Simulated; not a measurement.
Single-point calculation of SiC (part 1 of 2)

- system: SiC (slab, 32 atoms in the cell)
- method: DFT PBE, scalar-relativistic, plane waves, PAW, spin-polarised

The structure derives from an entry of the Crystallography Open Database. It belongs to a series of runs on one base structure; here: the slab alone at its places under the adsorbate. Figures and captions count atoms from 1; the log counts them from 0 in places.

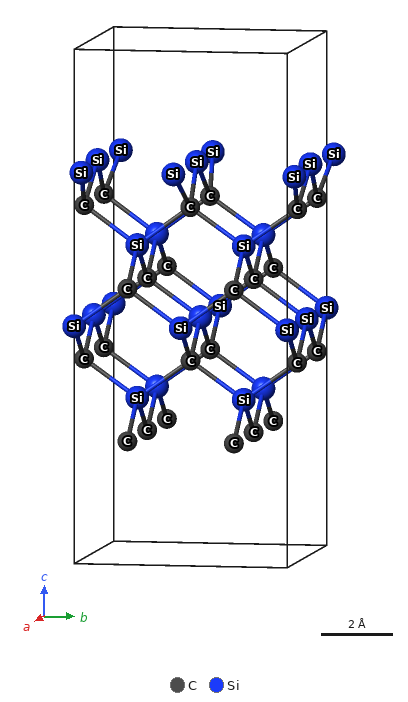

Figure 1. The input geometry (ball-and-stick view of the cell of the calculation, with the vacuum cut short, seen slightly off an axis).

### Key numbers

- outcome: converged
- electrons treated: 128
- free energy: −14171.3878 eV
- work function, top face: 5.48 eV
- work function, bottom face: 6.29 eV
- Fermi energy: −0.656 eV
- gap on the k-point mesh: 0.20 eV
- net moment of the cell: 0.00 μB
- integrated absolute moment: 5.76 μB
- work function (upper face): 5.48 eV
- largest force (length of the vector): 2.436 eV/Å
- hardware: 4 threads of Intel Xeon @ 2.50GHz (Skylake/Cascade Lake), 32 GiB of memory available, shared host
- wall time: 96 s (CPU time 6.2 min)
- peak memory: 3 GiB

### Input
```yaml
crystal:
  lattice:
    - [6.14900056, 0.0, 0.0]
    - [0.0, 6.14900056, 0.0]
    - [0.0, 0.0, 26.9289998589]
  atoms:
    - { symbol: C, position: [0.0, 0.25, 0.3156448455], spin: -0.79 }
    - { symbol: C, position: [0.0, 0.75, 0.3156448455], spin: 0.79 }
    - { symbol: C, position: [0.5, 0.25, 0.3156448455], spin: 0.79 }
    - { symbol: C, position: [0.5, 0.75, 0.3156448455], spin: -0.79 }
    - { symbol: Si, position: [0.25, 0.25, 0.3560102462] }
    - { symbol: Si, position: [0.25, 0.75, 0.3560102462] }
    - { symbol: Si, position: [0.75, 0.25, 0.3560102462] }
    - { symbol: Si, position: [0.75, 0.75, 0.3560102462] }
    - { symbol: C, position: [0.25, 0.0, 0.3963756564] }
    - { symbol: C, position: [0.25, 0.5, 0.3963756564] }
    - { symbol: C, position: [0.75, 0.0, 0.3963756564] }
    - { symbol: C, position: [0.75, 0.5, 0.3963756564] }
    - { symbol: Si, position: [0.0, 0.0, 0.4367410571] }
    - { symbol: Si, position: [0.0, 0.5, 0.4367410571] }
    - { symbol: Si, position: [0.5, 0.0, 0.4367410571] }
    - { symbol: Si, position: [0.5, 0.5, 0.4367410571] }
    - { symbol: C, position: [0.0, 0.25, 0.4775718998] }
    - { symbol: C, position: [0.0, 0.75, 0.4779457281] }
    - { symbol: C, position: [0.5, 0.25, 0.4772149721] }
    - { symbol: C, position: [0.5, 0.75, 0.4779560292] }
    - { symbol: Si, position: [0.2511983943, 0.25, 0.5178634525] }
    - { symbol: Si, position: [0.2498705906, 0.75, 0.5188841081] }
    - { symbol: Si, position: [0.7488016057, 0.25, 0.5178634525] }
    - { symbol: Si, position: [0.7501294094, 0.75, 0.5188841081] }
    - { symbol: C, position: [0.250971311, 0.0012444146, 0.5590808117] }
    - { symbol: C, position: [0.250971311, 0.4987555854, 0.5590808117] }
    - { symbol: C, position: [0.749028689, 0.0012444146, 0.5590808117] }
    - { symbol: C, position: [0.749028689, 0.4987555854, 0.5590808117] }
    - { symbol: Si, position: [0.0, 0.0340979081, 0.5995828631] }
    - { symbol: Si, position: [0.0, 0.4659020919, 0.5995828631] }
    - { symbol: Si, position: [0.5, 0.0171157749, 0.6010146518] }
    - { symbol: Si, position: [0.5, 0.4828842251, 0.6010146518] }
basis:
  ecutwfc: 420.0
  fft_grid_basis: typed
kpoints:
  mp_grid: { grid: [4, 4, 1] }
hamiltonian:
  xc: pbe
  pseudopotentials: { kind: paw }
scf:
  occupations: { method: gaussian, width: 0.1 }
output:
  forces: true
  eigenvalues: true
  populations: true
  write_density: true
  volumetric_format: npy
efield:
  axis: 3
  dipole_correction: true
  ramp_width: 0.04
magnetization:
  spin_polarized: true
```

Run as:
```bash
dft run input.yaml --threads 4 --pin off --max-ram 8847MiB --backend cpu --events-out ev --progress --plain --runs-dir out
```

### What the program printed
```
Engine: dft, x86_64-unknown-linux-gnu
Pseudopotentials: kind: paw
Pseudopotential: C, paw, valence charge 4, recommended cutoff 420 eV (normal), C.paw
Pseudopotential: Si, paw, valence charge 4, recommended cutoff 420 eV (normal), Si.paw
Functional definition: PBE
  parameter kappa = 0.804
  parameter beta = 0.06672455060314922
  exchange = pbe_x(kappa = kappa, mu = beta*pi^2/3)
  correlation = pbe_c(beta = beta)
Crystal: 32 atoms, lattice volume = 1018.191 Å³
Basis set: ecut = 420 eV, 19933 PW (Γ), exchange–correlation on 90×90×360 points (8 copies of the dense FFT grid, shifted against one another)
Bands: 98, of which v1, the nominal top of the filled ones, is band 64 counted from 1 (63 counted from 0)
Symmetry: 4 space group operations
k-points: 9 of 16
Non-local potential: C, projectors of the file, l = 0: 2, l = 1: 2, l = 2: 1
Non-local potential: Si, projectors of the file, l = 0: 2, l = 1: 2, l = 2: 2
PAW form: soft (Blöchl's): semilocal exchange-correlation on the pseudo side does not see the compensation charge
PAW one-centre angular grid: C, 110 points (default); XC on 64 Gauss nodes
PAW one-centre angular grid: Si, 110 points (default); XC on 64 Gauss nodes
Initial density: superposition of atomic densities (neutral atoms: chi_scale 0, normalization atom)
Starting moments: Σ|m| = 3.16 μB on 4 of 32 sites
Initial wavefunctions: pseudopotential atomic-orbital guess
Functional: x = pbe(κ = 0.804, μ = 0.2195149727645171), c = pbe(β = 0.06672455060314922)
SCF iter   1: F=—  HF=-14198.629510 eV  |F-HF|=—  |Δ(HF+E_count)|=         —  Δρ=4.36e-2 (↑4.36e-2 ↓4.36e-2)  dr2=2.67e2  dr2_m=2.26e-1  M=-0.000 μB ∫|m|=2.063 μB  β_m=0.30  ethr=3.10e-3  p=0.000 e·Å  D=5.34e-8 V/Å  ΔV_dip=-0.00 eV  dr2_dipole=8.79e1  V_vac-E_F(+/−)=8.02/8.02 eV  ⟨swp⟩=8.4  Hψ=10221  notcnv=0  defer=238
efield: sawtooth ramp at fractional position 0.9383 (placed from the atoms, in the widest stretch of the axis that holds none; the zero of the levels goes with the place), width 0.0400; the density the first Hamiltonian is built on has a dipole p = 0.000 e·Å; the dipole correction subtracts the counter field D = 5.34e-8 V/Å, which shifts the + side's vacuum level by -0.00 eV against the − side's; the planar-averaged density in the ramp window peaks in size at 3.6e-8 e/Å³
preconditioner: auto → Resta (q_TF=auto, 1.931 Å⁻¹)  ε∞=2.3  [insulator: Δε(μ)=0.277 eV  Ē_g=11.614 eV  σ=0.100 eV  W_gap=0.95  n_scr=120 (ndim 8)  ℏωp=13.2 eV  f_vac=0.570  D(μ)=0.44/eV (n_scr^D=2)  ε∞_Penn≈2.3  vacuum switching on, ρ_ref=9.8e-3 e/Å³]
spin=Collinear: Resta preconditioning applied to the charge; magnetization (m = ρ↑ − ρ↓) channel mixes plain (no charge-response kernel on spin).
SCF iter   2: F=—  HF=-14391.308055 eV  |F-HF|=—  |Δ(HF+E_count)|=    1.93e2  Δρ=6.76e-2 (↑6.76e-2 ↓6.76e-2)  dr2=8.90e3  dr2_m=4.07e-1  M=0.005 μB ∫|m|=0.851 μB  β_m=0.30  ethr=3.10e-3  p=4.245 e·Å  D=7.54e-1 V/Å  ΔV_dip=-20.31 eV  dr2_dipole=5.66e3  V_vac-E_F(+/−)=-2.94/17.37 eV  ⟨swp⟩=23.9  Hψ=20126  notcnv=0  defer=472  κ⁻¹=1.0e0(r=1)
preconditioner: auto → LDOS  [metal: Δε(μ)=0.010 eV  Ē_g=11.965 eV  σ=0.100 eV  W_gap=0.06  n_scr=120 (ndim 8)  ℏωp=13.1 eV  f_vac=0.574  D(μ)=14.76/eV (n_scr^D=84)]
spin=Collinear: LDOS preconditioning applied to the charge; magnetization (m = ρ↑ − ρ↓) channel mixes plain (no charge-response kernel on spin).
SCF iter   3: F=—  HF=-14179.709261 eV  |F-HF|=—  |Δ(HF+E_count)|=    2.12e2  Δρ=2.56e-2 (↑2.56e-2 ↓2.56e-2)  dr2=4.90e1  dr2_m=2.05e-1  M=-0.006 μB ∫|m|=2.855 μB  β_m=1.00  ethr=3.10e-3  p=0.476 e·Å  D=8.45e-2 V/Å  ΔV_dip=-2.28 eV  dr2_dipole=5.78e0  V_vac-E_F(+/−)=6.52/8.80 eV  ⟨swp⟩=7.9  Hψ=8875  notcnv=0  defer=436  κ⁻¹=6.9e-4(r=2)
SCF iter   4: F=—  HF=-14175.270067 eV  |F-HF|=—  |Δ(HF+E_count)|=    4.44e0  Δρ=1.71e-2 (↑1.71e-2 ↓1.71e-2)  dr2=1.98e1  dr2_m=1.94e-1  M=-0.005 μB ∫|m|=4.143 μB  β_m=1.00  ethr=3.10e-3  p=0.496 e·Å  D=8.81e-2 V/Å  ΔV_dip=-2.37 eV  dr2_dipole=3.70e-1  V_vac-E_F(+/−)=6.09/8.46 eV  ⟨swp⟩=2.3  Hψ=3220  notcnv=0  defer=459  κ⁻¹=1.7e-4(r=3)
SCF iter   5: F=—  HF=-14172.004543 eV  |F-HF|=—  |Δ(HF+E_count)|=    3.27e0  Δρ=6.29e-3 (↑6.27e-3 ↓6.29e-3)  dr2=5.44e0  dr2_m=4.69e-2  M=-0.001 μB ∫|m|=4.855 μB  β_m=1.00  ethr=3.10e-3  p=0.262 e·Å  D=4.66e-2 V/Å  ΔV_dip=-1.26 eV  dr2_dipole=4.47e-1  V_vac-E_F(+/−)=6.64/7.90 eV  ⟨swp⟩=3.2  Hψ=2857  notcnv=0  defer=459  κ⁻¹=1.4e-5(r=4)
SCF iter   6: F=—  HF=-14171.569072 eV  |F-HF|=—  |Δ(HF+E_count)|=   4.35e-1  Δρ=3.15e-3 (↑3.13e-3 ↓3.15e-3)  dr2=1.61e0  dr2_m=2.36e-2  M=0.000 μB ∫|m|=5.288 μB  β_m=1.00  ethr=3.10e-3  p=-0.140 e·Å  D=-2.49e-2 V/Å  ΔV_dip=0.67 eV  dr2_dipole=3.07e-2  V_vac-E_F(+/−)=8.02/7.36 eV  ⟨swp⟩=2.1  Hψ=2296  notcnv=0  defer=466  κ⁻¹=4.6e-6(r=5)
SCF iter   7: F=—  HF=-14171.474451 eV  |F-HF|=—  |Δ(HF+E_count)|=   9.46e-2  Δρ=2.06e-3 (↑2.06e-3 ↓2.06e-3)  dr2=6.69e-1  dr2_m=8.35e-3  M=-0.001 μB ∫|m|=5.523 μB  β_m=0.30  ethr=1.26e-3  p=-0.253 e·Å  D=-4.50e-2 V/Å  ΔV_dip=1.21 eV  dr2_dipole=5.54e-3  V_vac-E_F(+/−)=8.17/6.98 eV  ⟨swp⟩=2.3  Hψ=1940  notcnv=0  defer=472
Mixer restart at iter 7: flushing history
spin-set hold released at iteration 7 (site moments contracting): the magnetisation degrees of freedom join the quasi-Newton model from the next iteration; the mixer history was flushed
SCF iter   8: F=—  HF=-14171.405032 eV  |F-HF|=—  |Δ(HF+E_count)|=   6.94e-2  Δρ=1.53e-3 (↑1.52e-3 ↓1.53e-3)  dr2=3.00e-1  dr2_m=6.81e-3  M=-0.001 μB ∫|m|=5.564 μB  β_m=0.58  ethr=5.22e-4  p=-0.115 e·Å  D=-2.05e-2 V/Å  ΔV_dip=0.55 eV  dr2_dipole=8.35e-3  V_vac-E_F(+/−)=7.32/6.78 eV  ⟨swp⟩=1.9  Hψ=2366  notcnv=0  defer=473
density mixer auto → msr1: a metal under ldos (density of states about μ 0.62 of a free-electron gas's, 120 screened modes)
SCF iter   9: F=—  HF=-14171.384242 eV  |F-HF|=—  |Δ(HF+E_count)|=   2.08e-2  Δρ=5.11e-4 (↑5.11e-4 ↓4.99e-4)  dr2=4.18e-2  dr2_m=1.57e-3  M=-0.001 μB ∫|m|=5.660 μB  β_m=0.67  ethr=2.34e-4  p=0.164 e·Å  D=2.91e-2 V/Å  ΔV_dip=-0.78 eV  dr2_dipole=1.34e-2  V_vac-E_F(+/−)=5.66/6.44 eV  ⟨swp⟩=2.0  Hψ=1844  notcnv=0  defer=473
SCF iter  10: F=—  HF=-14171.388712 eV  |F-HF|=—  |Δ(HF+E_count)|=   4.47e-3  Δρ=2.56e-4 (↑2.45e-4 ↓2.56e-4)  dr2=1.28e-2  dr2_m=3.45e-4  M=-0.001 μB ∫|m|=5.711 μB  β_m=0.73  ethr=3.27e-5  p=0.199 e·Å  D=3.54e-2 V/Å  ΔV_dip=-0.95 eV  dr2_dipole=5.63e-3  V_vac-E_F(+/−)=5.40/6.35 eV  ⟨swp⟩=2.1  Hψ=2313  notcnv=0  defer=473
SCF iter  11: F=—  HF=-14171.388409 eV  |F-HF|=—  |Δ(HF+E_count)|=   3.03e-4  Δρ=1.43e-4 (↑1.43e-4 ↓1.34e-4)  dr2=3.07e-3  dr2_m=4.59e-5  M=-0.002 μB ∫|m|=5.744 μB  β_m=0.62  ethr=1.00e-5  p=0.179 e·Å  D=3.18e-2 V/Å  ΔV_dip=-0.86 eV  dr2_dipole=6.80e-4  V_vac-E_F(+/−)=5.45/6.31 eV  ⟨swp⟩=2.2  Hψ=2188  notcnv=0  defer=473
SCF iter  12: F=—  HF=-14171.387942 eV  |F-HF|=—  |Δ(HF+E_count)|=   4.67e-4  Δρ=5.15e-5 (↑5.15e-5 ↓5.06e-5)  dr2=1.72e-4  dr2_m=4.12e-6  M=-0.001 μB ∫|m|=5.756 μB  β_m=0.65  ethr=2.40e-6  p=0.171 e·Å  D=3.04e-2 V/Å  ΔV_dip=-0.82 eV  dr2_dipole=1.34e-5  V_vac-E_F(+/−)=5.47/6.29 eV  ⟨swp⟩=2.1  Hψ=2766  notcnv=0  defer=473
SCF iter  13: F=—  HF=-14171.387954 eV  |F-HF|=—  |Δ(HF+E_count)|=   1.20e-5  Δρ=2.30e-5 (↑2.25e-5 ↓2.30e-5)  dr2=3.52e-5  dr2_m=5.08e-7  M=-0.001 μB ∫|m|=5.755 μB  β_m=0.60  ethr=1.34e-7  p=0.169 e·Å  D=3.00e-2 V/Å  ΔV_dip=-0.81 eV  dr2_dipole=9.35e-7  V_vac-E_F(+/−)=5.48/6.29 eV  ⟨swp⟩=2.7  Hψ=2803  notcnv=0  defer=473
SCF iter  14: F=—  HF=-14171.387816 eV  |F-HF|=—  |Δ(HF+E_count)|=   1.38e-4  Δρ=6.75e-6 (↑6.75e-6 ↓6.55e-6)  dr2=2.63e-6  dr2_m=6.69e-8  M=-0.001 μB ∫|m|=5.755 μB  β_m=0.60  ethr=2.75e-8  p=0.168 e·Å  D=2.99e-2 V/Å  ΔV_dip=-0.80 eV  dr2_dipole=8.82e-8  V_vac-E_F(+/−)=5.48/6.29 eV  ⟨swp⟩=2.2  Hψ=2364  notcnv=0  defer=473
SCF iter  15: F=—  HF=-14171.387816 eV  |F-HF|=—  |Δ(HF+E_count)|=   7.85e-7  Δρ=3.01e-6 (↑3.01e-6 ↓2.91e-6)  dr2=4.55e-7  dr2_m=2.19e-8  M=-0.001 μB ∫|m|=5.755 μB  β_m=0.66  ethr=2.05e-9  p=0.168 e·Å  D=2.99e-2 V/Å  ΔV_dip=-0.80 eV  dr2_dipole=4.11e-10  V_vac-E_F(+/−)=5.48/6.29 eV  ⟨swp⟩=2.5  Hψ=2627  notcnv=0  defer=473
SCF iter  16: F=-14171.387817 eV  HF=-14171.387817 eV  |F-HF|=1.22e-7  |Δ(HF+E_count)|=   7.09e-7  Δρ=1.25e-6 (↑1.25e-6 ↓1.23e-6)  dr2=8.33e-8  dr2_m=4.04e-9  M=-0.001 μB ∫|m|=5.754 μB  ethr=7.81e-11  p=0.168 e·Å  D=2.99e-2 V/Å  ΔV_dip=-0.80 eV  dr2_dipole=2.38e-9  V_vac-E_F(+/−)=5.48/6.29 eV  ⟨swp⟩=30.6  Hψ=18280  notcnv=0
SCF 1 converged in 16 iterations: F = -14171.387817 eV  dr2 = 8.33e-8
  greatest PAW one-centre occupation: 0.721 electrons in one spin orbital (limit 2), on the C atom at site 2 (counted from 0), in its partial waves of l = 0
```

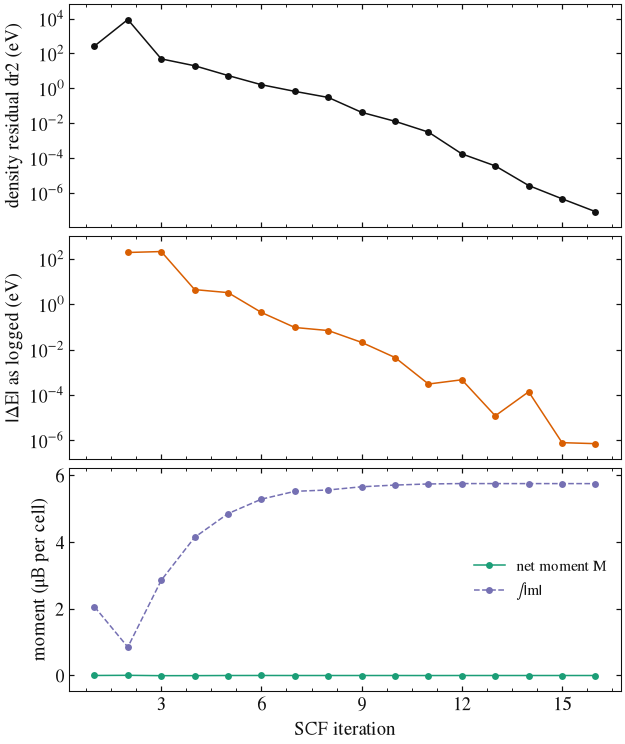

Figure 2. Convergence of the self-consistent field: density residual dr2, size of the energy change and magnetic moment against the SCF iteration. The residual comes down, with one marked jump up, by a factor of about 30, at step 2. The net moment stays at 0.0 μB per cell.

```
SCF converged after 16 iterations
Magnetization: -0.0014 μB (63.9993 up, 64.0007 down)
Absolute magnetization: 5.7587 μB (∫|ρ↑−ρ↓|, with the PAW one-centre terms)
Spin contamination: 2.7797 ħ² per cell (⟨S²⟩ above its minimum at these occupations)
Per-site moments (μB) at R_I (Å): [(-0.7153702700213982, 0.776629899685472), (0.7132886069652837, 0.776629899685472), (0.7150239374023932, 0.7766298996854719), (-0.7138891877401231, 0.7766298996854719), (-7.263408833072335e-6, 0.776629899685472), (-3.626693926325748e-5, 0.776629899685472), (-7.263408833206767e-6, 0.7766298996854719), (-3.626693926324352e-5, 0.7766298996854719), (1.2419965597811875e-5, 0.776629899685472), (1.241996559785762e-5, 0.776629899685472), (1.241996559786799e-5, 0.7766298996854719), (1.241996559781742e-5, 0.7766298996854719), (4.228764295917455e-5, 0.776629899685472), (4.228764295913779e-5, 0.776629899685472), (-3.535331272006946e-5, 0.7766298996854719), (-3.5353312720045875e-5, 0.7766298996854719), (-0.012092169654152517, 0.7786419540535977), (0.011759460380634116, 0.7800551925161237), (0.011861659063952982, 0.7759755312855103), (-0.011834569919275305, 0.7805220167808737), (-3.001781201915394e-6, 0.7759755312855103), (-8.406181137968795e-6, 0.778137419078919), (-3.001781201897037e-6, 0.7759755312855104), (-8.406181137986047e-6, 0.778137419078919), (0.00018116642803777067, 0.7781374190789191), (0.00018116642803777302, 0.778137419078919), (0.0001811664280377493, 0.7781374190789191), (0.00018116642803773613, 0.778137419078919), (0.000307071341139886, 0.7839593931226), (0.0003070713411398851, 0.7839593931226), (-0.0002918726428891279, 0.785865020250919), (-0.00029187264288915894, 0.785865020250919)]
Free energy (F): -14171.387817 eV
Harris-Foulkes:  -14171.387817 eV  (|F-HF|=1.22e-7)
Internal energy: -14171.378800 eV  (E = F + TS)
E sigma→0 (E₀):  -14171.383308 eV
Entropy (-TS):   -0.009017 eV (-0.282 meV/atom)
Fermi energy:    -0.655626 eV
Dipole field:    D = 0.029898 V/Å  (p = 0.168233 e·Å, saw-weighted, corrected)
Work function:   Φ+ = 5.4829 eV   Φ− = 6.2880 eV
Levels:          The Fermi level and band energies are counted from a zero that moves with the ramp; work functions are not
```
